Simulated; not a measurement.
# Charge state −1 of K_Mg in MgO (Fm-3m), part 2 of 2

Wanted: the geometry of K_Mg at charge −1 in MgO (Fm-3m), and the states that it brings. We take a cell of 54 host atoms with 1 Mg taken out and 1 K put in.

Plane-wave PAW DFT, r2SCAN; relaxation and single points of a defect supercell at fixed charge in a uniform background.

So far: The starting structure; Relaxing the atoms, r2SCAN.

## (3) Levels and charges at this geometry

Level of this step: plane-wave PAW DFT, r2SCAN; single point of a charged defect supercell on the structure relaxed with r2SCAN; PAW set soft_1.

The relaxed structure is kept and the sampling changed to a 2×2×2 shifted mesh. This run also reports how far each state near the gap is spread.

The sampling is now a 2×2×2 shifted mesh.

Contents of qm1.point/input.yaml:

```yaml
crystal:
  checkpoint: "../qm1.relax.run"
  host: checkpoint
total_charge: -1
basis:
  ecutwfc: 500
  xc_grid: 2
hamiltonian:
  xc: r2scan
  pseudopotentials: { kind: paw, paw: { folder: soft_1 } }
kpoints:
  mp_grid: { grid: [2, 2, 2], shift: [0.5, 0.5, 0.5] }
scf:
  occupations: { method: fermi_dirac, width: 0.01 }
  max_iter: 80
output:
  forces: true
  eigenvalues: true
  charged_corrections:
    epsilon: 3.24
    static_epsilon: 10.37
    defect_position: [0.666667, 0.666667, 0.333333]
  eigenstates: { localisation: true }
  populations: true
  band_densities: [{ bands: [v1, v1] }, { bands: [c1, c1] }]
  write_density: true
  write_potential: true
  volumetric_format: npy
checkpoint:
  read: "../qm1.relax.run"
  write: "../qm1.point.run"
  compress: false
  write_wavefunctions: false
  write_every: 100000
```

Run with:

```
> dft run input.yaml --threads 4 --pin off --max-ram 7536MiB --backend cpu --events-out ev --progress --plain --runs-dir out
```

Numbers of over 12 decimals in the logs are rounded to 6 here.

Log:

```text
[...]
crystal.checkpoint: the structure is that of <dir>, a `relax` run, at its step 5: its result, under r2scan at a charge of -1 e; 54 atoms read, 0 with a starting moment; crystal.structure_sha256 for this input is
[...]
Crystal: 54 atoms, lattice volume = 502.776 Å³
Basis set: ecut = 500 eV, 12675 PW (Γ), exchange–correlation on 144×144×144 points (8 copies of the dense FFT grid, shifted against one another)
Bands: 270, of which v1, the nominal top of the filled ones, is band 216 counted from 1 (215 counted from 0)
Symmetry: 1 space group operations
[...]
k-points: 4 of 8 (time reversal used)
[...]
SCF iter   6: F=-67054.887142 eV  HF=-67054.887142 eV  |F-HF|=4.93e-8  |Δ(HF+E_count)|=   9.97e-8  Δρ=5.05e-6  dr2=8.08e-8  dr2_τ=1.56e-8  ethr=2.31e-11  ⟨swp⟩=9.8  Hψ=7313  notcnv=0
SCF 1 converged in 6 iterations: F = -67054.887142 eV  dr2 = 8.08e-8
[...]
SCF converged after 6 iterations
Free energy (F): -67054.887142 eV
[...]
Internal energy: -67054.887142 eV  (E = F + TS)
E sigma→0 (E₀):  -67054.887142 eV
Fermi energy:    11.033276 eV
[...]
--- Forces (eV/Å), atoms counted from 1 ---
  atom   1  Mg     0.00037153    -0.00124981     0.00676753
  atom   2  O     -0.00331901    -0.00499337     0.00154631
  [... 12 atoms left out ...]
  atom  15  Mg     0.00250382    -0.00152290    -0.00338903
  [... 12 atoms left out ...]
  atom  28  O     -0.00406603    -0.00153462    -0.00067760
  [... 3 atoms left out ...]
  atom  32  O      0.00104433    -0.00176868    -0.00126577
  [... 1 atom left out ...]
  atom  34  O     -0.00091422     0.00239329     0.00074371
  [... 4 atoms left out ...]
  atom  39  Mg    -0.00206615     0.00274947    -0.00493951
  [... 4 atoms left out ...]
  atom  44  O     -0.00294075    -0.00307080     0.00013537
  [... 1 atom left out ...]
  atom  46  O     -0.00559488     0.00046292    -0.00021735
  [... 3 atoms left out ...]
  atom  50  O      0.00039636     0.00109181     0.00024866
  atom  51  K     -0.00117338    -0.00126847    -0.00215672
  [... 1 atom left out ...]
  atom  53  Mg    -0.00218038    -0.00349604     0.00336897
  [... 1 atom left out ...]
  max |Σ_I F_I| component: 4.86e-2 eV/Å
--- Charged-cell corrections in eV (Makov–Payne, q = -1.000 e, ε = 3.240 of the electrons, 10.370 with the ions) ---
[...]
E_corr1          = +0.807157  (monopole, q²α_M/2εL)
  F Makov-Payne    = n/a  (the rows are of the electrons' constant alone; dft place-levels tells what screens the charge)
[...]
--- Band table (eV) ---
[...]
[... further k-points left out ...]
--- Löwdin populations: 54 sites ---
  site symbol       q [e]
     0     Mg      8.4359
     1      O      7.4322
  [... 12 atoms left out ...]
    14     Mg      8.4339
  [... 12 atoms left out ...]
    27      O      7.4322
  [... 3 atoms left out ...]
    31      O      7.4322
  [... 1 atom left out ...]
    33      O      7.4322
  [... 4 atoms left out ...]
    38     Mg      8.4339
  [... 4 atoms left out ...]
    43      O      7.4322
  [... 1 atom left out ...]
    45      O      7.4322
  [... 3 atoms left out ...]
    49      O      7.4322
    50      K      8.2246
  [... 1 atom left out ...]
    52     Mg      8.4339
  [... 1 atom left out ...]
  spilling = 0.008806 (of n_electrons = 432.000000)
--- Band densities, each state counted as filled ---
  window                                       electrons  max residual (eV)  cut levels
  bands: [v1, v1]                               2.000000             2.8e-9           1
  bands: [c1, c1]                               2.000000             7.2e-5           0
```

It took 65 s on 4 threads of Arm Neoverse V1, shared host; peak memory 3.4 GiB; 4.2 min of CPU time.

The column dr2 measures how far the density is from self-consistency, as an energy; F and HF (Harris–Foulkes) agree once it is small.

Under r2SCAN at a 2×2×2 shifted mesh the largest force component on this structure is 0.01 eV/Å.

States next to the filling edge at the first k-point, on the run's own zero (eigenstates.tsv). The participation number counts the atoms that a state is spread over, of 54; bands count from 0.

| spin | band | energy (eV) | occupation | participation | largest share on | share |
| --- | --- | --- | --- | --- | --- | --- |
| both | 210 | 7.560 | 2.00 | 21.3 | O46 | 0.08 |
| both | 211 | 7.658 | 2.00 | 23.4 | O50 | 0.08 |
| both | 212 | 7.658 | 2.00 | 23.4 | O34 | 0.09 |
| both | 213 | 7.745 | 2.00 | 12.4 | O46 | 0.11 |
| both | 214 | 8.020 | 2.00 | 12.1 | O32 | 0.17 |
| both | 215 | 8.020 | 2.00 | 12.1 | O28 | 0.15 |
| both | 216 | 14.039 | 0.00 | 53.0 | O6 | 0.02 |
| both | 217 | 15.951 | 0.00 | 52.1 | O8 | 0.02 |
| both | 218 | 16.497 | 0.00 | 47.8 | O26 | 0.03 |
| both | 219 | 16.706 | 0.00 | 46.7 | O22 | 0.04 |
| both | 220 | 16.706 | 0.00 | 46.7 | O36 | 0.03 |

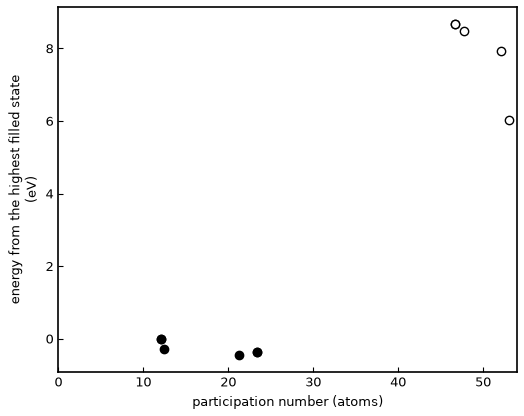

States next to the filling edge at the first k-point: energy against spread. Filled marks are occupied, open marks empty.

Under r2SCAN at the first k-point of a 2×2×2 shifted mesh, the highest filled state is spread over 12 of 54 atoms, and the lowest empty one, 6.02 eV above it, is spread over 53 of 54 atoms.

Löwdin populations of the atoms near the centre, and their excess over far atoms of the same element, which can also hold differences between inequivalent host sites (the log counts sites from 0):

| atom | distance from the centre (Å) | electrons | excess |
| --- | --- | --- | --- |
| K51 | 0.01 | 8.225 | - |
| O34 | 2.29 | 7.432 | 0.000 |
| O50 | 2.30 | 7.432 | 0.000 |
| O46 | 2.30 | 7.432 | 0.000 |
| O32 | 2.31 | 7.432 | 0.000 |
| O28 | 2.31 | 7.432 | 0.000 |
| O44 | 2.31 | 7.432 | 0.000 |
| Mg53 | 2.97 | 8.434 | -0.004 |

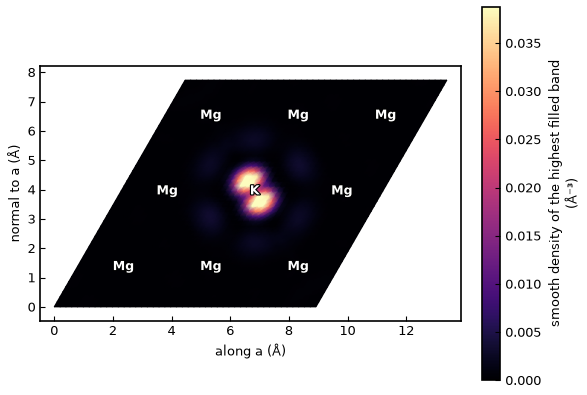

Smooth density of the highest filled band in the ac plane at fractional y = 0.667, through the centre, with atoms of Mg and K within 0.45 Å of it.

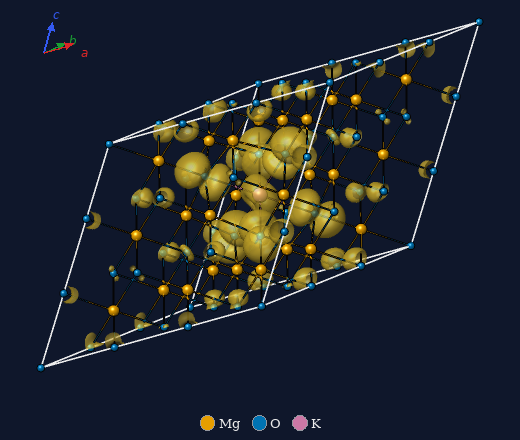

Surface of smooth density of the highest filled band = 0.015 Å⁻³, which holds about 70 % of the integral of its size. Bonds to atoms that aren't drawn are left out.

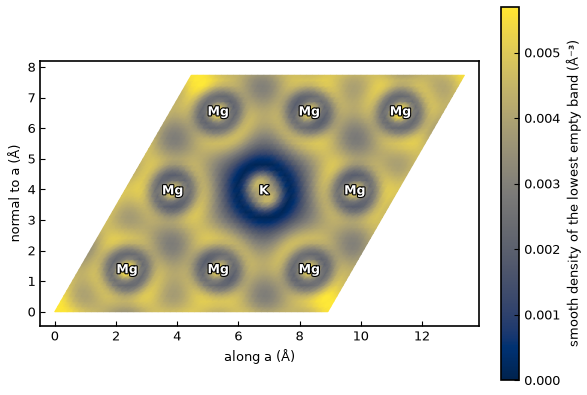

Smooth density of the lowest empty band in the ac plane at fractional y = 0.667, through the centre, with atoms of Mg and K within 0.45 Å of it.

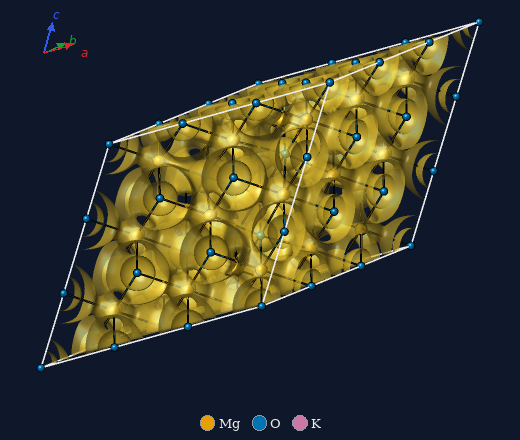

Surface of smooth density of the lowest empty band = 0.0037 Å⁻³, which holds about 70 % of the integral of its size. Bonds to atoms that aren't drawn are left out.

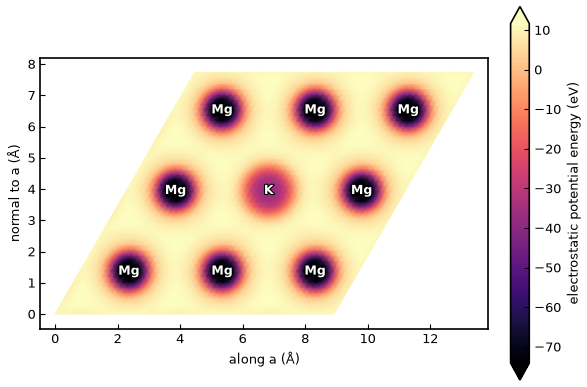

Electrostatic potential energy in the ac plane at fractional y = 0.667, through the centre, with atoms of Mg and K within 0.45 Å of it. With pseudopotentials it is smooth inside the atoms' cores, unlike the true potential.

From the caveats of place-levels on the r2SCAN run of this state at a 2×2×2 shifted mesh, each cut to its opening words:

- charge −1: it parts from the run at its places by a charge that spreads by about 2.1 Å along one vector (1.3 Å or more is wide), by its potential at epsilon 3.24, taken [...]
- charge −1: its alignment with the host at atomic sites is doubtful: the cell is too small to show whether the defect's potential has decayed: take a larger one

## (4) Summary of results

```
charge                                                                 : −1
total moment                                                           : none, the run has no spin polarisation
energy gained in the first finished relaxation of this state as set up : 3.82 eV, from the randomly displaced start
largest displacement from the ideal sites                              : 0.20 Å
neighbours of K51                                                      : O 2.30, O 2.30, O 2.30, O 2.30, O 2.30, O 2.30 Å
move of K51 off its site                                               : 0.00 Å
highest filled state at the first k-point                              : spread over 12 of 54 atoms
lowest empty state at the first k-point                                : 6.02 eV above it, spread over 53 of 54 atoms
```

In words: At charge −1 the cell relaxes by 3.82 eV from its start (a figure that depends in part on that start) in its first finished relaxation; after the last one (r2SCAN) atoms stand up to 0.20 Å from the ideal sites; at the first k-point the highest filled state is spread over 12 of 54 atoms and the lowest empty one lies 6.02 eV above it. place-levels (r2SCAN) holds charge −1 at 0 μB, and puts (0/−1) at 0.39 eV above the valence top, with a gap of 5.68 eV. The energy fell by 3.816 eV from the randomly displaced start; against the sites as typed, O46 ends farthest off, by 0.20 Å, once the mean shift is taken out. Against a neutral run at the same places, place-levels reads the difference in charge as wide (2.08 Å where it is widest against the cell, wide from 1.26 Å); the carrier so read can be that of either run. What this leaves open: the images are only 8.9 Å apart; r2SCAN makes the gap too small and tends to spread out bound carriers.

[Logs are printed without paths, hosts, clocks, repeated set-up lines and the standing remarks that a program may print on its own settings, such as how far it seeks lower states.]

[Hosts, paths, dates, database ids (printed as entryN), source tags and the programs' standing remarks are cut or masked in the printed files.]

[A defect's name tells the site on which it was built; relaxed atoms can leave that site.]

[For some hosts the program warned that the k-mesh of the response run may be too coarse for force constants and the static dielectric constant; such warnings are not shown here.]
